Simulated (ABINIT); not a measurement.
## CsHgF3 (Pm-3m): G0W0 with ABINIT, start to end

How does a plane-wave GW calculation on CsHgF3 (Pm-3m) run from the first input to the gap?

Program: ABINIT 10.8.3. Level of theory: LDA and many-body steps on it, plane waves. Results are calculated unless marked as measured.

### Step 1. Starting point

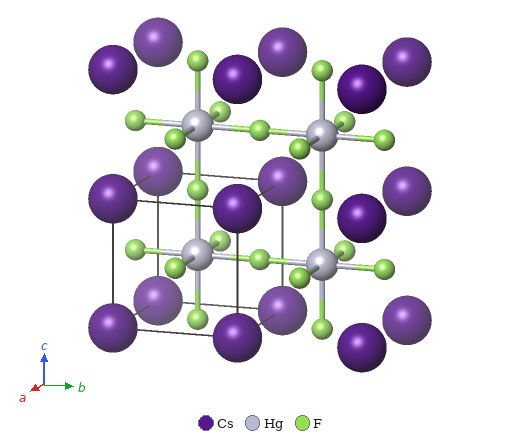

The cell as given, slightly off an axis (caesium purple, mercury light grey, fluorine green). 1×2×2 cells are drawn. Some periodic images of atoms are drawn too.

The cell and positions come from the Crystallography Open Database and are kept as given unless a step says otherwise. Spin-orbit coupling is left out unless a step names it.

### Step 2. Ground state

This step: ABINIT 10.8.3; DFT, LDA, plane waves, norm-conserving pseudopotentials.

The ground-state density comes first.

Contents of run.abi:

```
acell 3*1.0 Angstrom
rprim 
  4.570000000000 0.000000000000 0.000000000000
  0.000000000000 4.570000000000 0.000000000000
  0.000000000000 0.000000000000 4.570000000000
ntypat 3
znucl 55 80 9
natom 5
typat 1 2 3 3 3
xred 
  0.000000000000 0.000000000000 0.000000000000
  0.500000000000 0.500000000000 0.500000000000
  0.000000000000 0.500000000000 0.500000000000
  0.500000000000 0.000000000000 0.500000000000
  0.500000000000 0.500000000000 0.000000000000
pp_dirpath "pseudos"
pseudos "Cs.upf, Hg.upf, F.upf"
ecut 36
ngkpt 4 4 4
nshiftk 1
shiftk 0 0 0
kptopt 1
chksymbreak 0
nband 31
occopt 1
tolvrs 1e-10
nstep 60
prtwf 0
optforces 0
optstress 0
indata_prefix "in"
outdata_prefix "out"
tmpdata_prefix "tmp"
```

On the command line:

```sh
> OMP_NUM_THREADS=1 mpirun -n 8 abinit run.abi > log
```

Numbers of over 12 decimals in the logs are rounded to 6 here.

Log:

```text
.Version 10.8.3 of ABINIT. v10.8.2 released Aug 2026.

 Symmetries : space group Pm -3 m (#221); Bravais cP (primitive cubic)
================================================================================
 Values of the parameters that define the memory need of the present run
     intxc =       0    ionmov =       0      iscf =       7    lmnmax =       8
     lnmax =       8     mgfft =      48  mpssoang =       4    mqgrid =    3001
     natom =       5  nloc_mem =       1    nspden =       1   nspinor =       1
    nsppol =       1      nsym =      48    n1xccc =    2501    ntypat =       3
    occopt =       1   xclevel =       1
-    mband =          31        mffmem =           1         mkmem =           2
       mpw =        6672          nfft =      110592          nkpt =          10
================================================================================
  Rough estimation (10% accuracy) of disk space for files :
================================================================================

--------------------------------------------------------------------------------
------------- Echo of variables that govern the present computation ------------
--------------------------------------------------------------------------------
 -outvars: echo values of preprocessed input variables --------
            acell      1.8897261259E+00  1.8897261259E+00  1.8897261259E+00 Bohr

      chksymbreak           0
             ecut      3.60000000E+01 Hartree
-          fftalg         312

              ixc       -1012
              kpt      0.00000000E+00  0.00000000E+00  0.00000000E+00
                       2.50000000E-01  0.00000000E+00  0.00000000E+00
                       5.00000000E-01  0.00000000E+00  0.00000000E+00
                       2.50000000E-01  2.50000000E-01  0.00000000E+00
                       5.00000000E-01  2.50000000E-01  0.00000000E+00
                       5.00000000E-01  5.00000000E-01  0.00000000E+00
                       2.50000000E-01  2.50000000E-01  2.50000000E-01
                       5.00000000E-01  2.50000000E-01  2.50000000E-01
                       5.00000000E-01  5.00000000E-01  2.50000000E-01
                       5.00000000E-01  5.00000000E-01  5.00000000E-01
         kptrlatt        4    0    0      0    4    0      0    0    4
          kptrlen      3.45441936E+01
P           mkmem           2
            natom           5
            nband          31
            ngfft          48      48      48
             nkpt          10
            nstep          60
             nsym          48
           ntypat           3
              occ      2.000000  2.000000  2.000000  2.000000  2.000000  2.000000
                       2.000000  2.000000  2.000000  2.000000  2.000000  2.000000
                       2.000000  2.000000  2.000000  2.000000  2.000000  2.000000
                       2.000000  2.000000  2.000000  2.000000  2.000000  2.000000
                       2.000000  0.000000  0.000000  0.000000  0.000000  0.000000
                       0.000000
        optforces           0
        optstress           0
            prtwf           0
            rprim      4.5700000000E+00  0.0000000000E+00  0.0000000000E+00
                       0.0000000000E+00  4.5700000000E+00  0.0000000000E+00
[...]
spgroup         221

           tolvrs      1.00000000E-10

             xred      0.0000000000E+00  0.0000000000E+00  0.0000000000E+00
[...]
znucl       55.00000   80.00000    9.00000

================================================================================

 chkinp: Checking input parameters for consistency.

================================================================================
== DATASET  1 ==================================================================
-   mpi_nproc: 8, omp_nthreads: 1 (-1 if OMP is not activated)
-    --> not optimal distribution: autoparal keyword recommended in input file <--

--- !DatasetInfo
iteration_state: {dtset: 1, }
dimensions: {natom: 5, nkpt: 10, mband: 31, nsppol: 1, nspinor: 1, nspden: 1, mpw: 6672, }
cutoff_energies: {ecut:  36.0, pawecutdg:  -1.0, }
electrons: {nelect:   5.00000000E+01, charge:   0.00000000E+00, occopt:   1.00000000E+00, tsmear:   1.00000000E-02, }

 Real(R)+Recip(G) space primitive vectors, cartesian coordinates (Bohr,Bohr^-1):
 R(1)=  8.6360484  0.0000000  0.0000000  G(1)=  0.1157937  0.0000000  0.0000000
 R(2)=  0.0000000  8.6360484  0.0000000  G(2)=  0.0000000  0.1157937  0.0000000
 R(3)=  0.0000000  0.0000000  8.6360484  G(3)=  0.0000000  0.0000000  0.1157937
 Unit cell volume ucvol=  6.4408799E+02 bohr^3
 Angles (23,13,12)=  9.00000000E+01  9.00000000E+01  9.00000000E+01 degrees

 getcut: wavevector=  0.0000  0.0000  0.0000  ngfft=  48  48  48
         ecut(hartree)=     36.000   => boxcut(ratio)=   2.05783

--- Pseudopotential description ------------------------------------------------
- Cs Generated using ONCVPSP code by D. R. Hamann
- 55.00000   9.00000  201201                  znucl, zion, pspdat
12 -1012 3 -1 2328                            pspcod,pspxc,lmax,lloc,mmax
     nproj     2     2     2     2
  pspatm : epsatm=   21.68725381
         --- l  ekb(1:nproj) -->
[...]
pspatm: atomic psp has been read  and splines computed

- Hg Generated using ONCVPSP code by D. R. Hamann
- 80.00000  20.00000  180309                  znucl, zion, pspdat
12 -1012 3 -1 1232                            pspcod,pspxc,lmax,lloc,mmax
     nproj     2     2     2     1
  pspatm : epsatm=   30.57019117
         --- l  ekb(1:nproj) -->
[...]
3    0.991314
 pspatm: atomic psp has been read  and splines computed

- F Generated using ONCVPSP code by D. R. Hamann
-  9.00000   7.00000  201202                  znucl, zion, pspdat
12 -1012 2 -1 824                             pspcod,pspxc,lmax,lloc,mmax
     nproj     2     2     1     0
  pspatm : epsatm=    4.94580260
         --- l  ekb(1:nproj) -->
[...]
2   -2.364936
 pspatm: atomic psp has been read  and splines computed

   3.35474264E+03                                ecore*ucvol(ha*bohr**3)
--------------------------------------------------------------------------------

_setup2: Arith. and geom. avg. npw (full set) are    6642.078    6642.036

================================================================================

--- !BeginCycle
iteration_state: {dtset: 1, }
solver: {iscf: 7, nstep: 60, nline: 4, wfoptalg: 0, }
tolerances: {tolvrs: 1.00E-10, }

     iter   Etot(hartree)      deltaE(h)  residm     vres2
 ETOT  1  -263.39951945416    -2.634E+02 1.992E-01 6.467E+02
 ETOT  2  -263.80690643829    -4.074E-01 1.363E-02 4.675E+02
 ETOT  3  -263.98293550055    -1.760E-01 1.747E-02 4.340E+01
 ETOT  4  -263.99682600935    -1.389E-02 7.806E-04 2.796E+00
 ETOT  5  -263.99729556339    -4.696E-04 2.712E-04 4.507E-01
 ETOT  6  -263.99737911463    -8.355E-05 3.285E-04 1.780E-02
 ETOT  7  -263.99738065954    -1.545E-06 6.113E-05 2.974E-03
 ETOT  8  -263.99738097685    -3.173E-07 2.866E-04 6.999E-05
 ETOT  9  -263.99738099396    -1.711E-08 4.918E-05 4.653E-07
 ETOT 10  -263.99738099405    -8.356E-11 2.126E-04 1.221E-08
 ETOT 11  -263.99738099407    -2.092E-11 3.364E-05 9.513E-10
 ETOT 12  -263.99738099410    -2.757E-11 1.343E-04 6.090E-12

 At SCF step   12       vres2   =  6.09E-12 < tolvrs=  1.00E-10 =>converged.

--- !ResultsGS
iteration_state: {dtset: 1, }
comment   : Summary of ground state results
lattice_vectors:
- [  8.6360484,   0.0000000,   0.0000000, ]
- [  0.0000000,   8.6360484,   0.0000000, ]
- [  0.0000000,   0.0000000,   8.6360484, ]
lattice_lengths: [   8.63605,    8.63605,    8.63605, ]
lattice_angles: [ 90.000,  90.000,  90.000, ] # degrees, (23, 13, 12)
lattice_volume:   6.4408799E+02
convergence: {deltae: -2.757E-11, res2:  6.090E-12, residm:  1.343E-04, diffor:  0.000E+00, }
etotal    :  -2.63997381E+02
entropy   :   0.00000000E+00
fermie    :   9.12950212E-02
cartesian_stress_tensor: null
pressure_GPa: null
xred      :
- [  0.0000E+00,   0.0000E+00,   0.0000E+00, Cs]
- [  5.0000E-01,   5.0000E-01,   5.0000E-01, Hg]
- [  0.0000E+00,   5.0000E-01,   5.0000E-01,  F]
- [  5.0000E-01,   0.0000E+00,   5.0000E-01,  F]
- [  5.0000E-01,   5.0000E-01,   0.0000E+00,  F]
cartesian_forces: null
force_length_stats: {min: null, max: null, mean: null, }

 Integrated electronic density in atomic spheres:
 ------------------------------------------------
 Atom  Sphere_radius  Integrated_density
[...]
================================================================================

 ----iterations are completed or convergence reached----

 Mean square residual over all n,k,spin=   43.628E-08; max=  13.426E-05
 reduced coordinates (array xred) for    5 atoms
       0.000000000000      0.000000000000      0.000000000000
       0.500000000000      0.500000000000      0.500000000000
       0.000000000000      0.500000000000      0.500000000000
       0.500000000000      0.000000000000      0.500000000000
       0.500000000000      0.500000000000      0.000000000000
 rms dE/dt=  0.0000E+00; max dE/dt=  0.0000E+00; dE/dt below (all hartree)
    1       0.000000000000      0.000000000000      0.000000000000
    2       0.000000000000      0.000000000000      0.000000000000
    3       0.000000000000      0.000000000000      0.000000000000
    4       0.000000000000      0.000000000000      0.000000000000
    5       0.000000000000      0.000000000000      0.000000000000

 cartesian coordinates (angstrom) at end:
    1      0.000000     0.000000     0.000000
    2      2.285000     2.285000     2.285000
    3      0.000000     2.285000     2.285000
    4      2.285000     0.000000     2.285000
    5      2.285000     2.285000     0.000000
 length scales=  1.889726125908  1.889726125908  1.889726125908 bohr
              =  1.000000000000  1.000000000000  1.000000000000 angstroms
 prteigrs : about to open file out_EIG
 Fermi (or HOMO) energy (hartree) =   0.09130   Average Vxc (hartree)=  -0.37356
 Eigenvalues (hartree) for nkpt=  10  k points:
 kpt#   1, nband= 31, wtk=  0.01563, kpt=  0.0000  0.0000  0.0000 (reduced coord)
  -4.05065   -2.14811   -2.14811   -2.14811   -0.68346   -0.67148   -0.67148   -0.60483
  -0.12760   -0.12760   -0.12760   -0.06978   -0.06978   -0.06978   -0.05117   -0.05117
  -0.04645   -0.04645   -0.04645    0.00272    0.00272    0.00272    0.01275    0.01275
   0.01275    0.10765    0.32825    0.32825    0.37197    0.43268    0.43268
 prteigrs : prtvol=0 or 1, do not print more k-points.

--- !EnergyTerms
iteration_state     : {dtset: 1, }
comment             : Components of total free energy in Hartree
kinetic             :  1.01292080820509E+02
hartree             :  8.69348142590353E+01
xc                  : -5.05098878672826E+01
Ewald energy        : -1.47206063193552E+02
psp_core            :  5.20851604563557E+00
local_psp           : -2.60827057885779E+02
non_local_psp       :  1.11021682733720E+00
total_energy        : -2.63997380994097E+02
total_energy_eV     : -7.18373470215777E+03
band_energy         : -2.78750519096595E+01

== END DATASET(S) ==============================================================
================================================================================

 -outvars: echo values of variables after computation  --------
           etotal     -2.6399738099E+02
            nband          31
             nkpt          10
          spgroup         221
 [... the other variables as echoed above ...]

 Calculation completed.
```

The job ended after 50 s (8 MPI ranks of Arm Neoverse N1, shared host; peak memory 0.65 GiB).

Numbers from this step:

```
total energy               : -7183.7347 eV
gap                        : 0.4449 eV
k of the valence top       : 0.5, 0.5, 0.25
k of the conduction bottom : 0, 0, 0
least direct gap           : 2.582 eV
```

The gap is indirect, with the least direct gap 2.14 eV higher.

(Part 1 of 3 ends here.)

[Paths, hosts, dates, memory and timing lines, banners, echoed tables and standing remarks are left out of the program output.]

[Logs are printed without paths, hosts, clocks, repeated set-up lines and the standing remarks that a program may print on its own settings, such as how far it seeks lower states.]

[Runs of the session that timed out or met a known fault of the program may be left out.]

[Hosts, paths, dates, database ids (printed as entryN), source tags and the programs' standing remarks are cut or masked in the printed files.]

[G0W0 gaps are taken among the corrected bands and points alone; a level outside them can change the order at an edge.]

[Where the unnamed code stands beside ABINIT at settings called matched, ABINIT's density can come from a denser mesh and the files from another edition; pairs whose starting gaps differed by over 0.03 eV were left out, so agreement reads better than it is.]
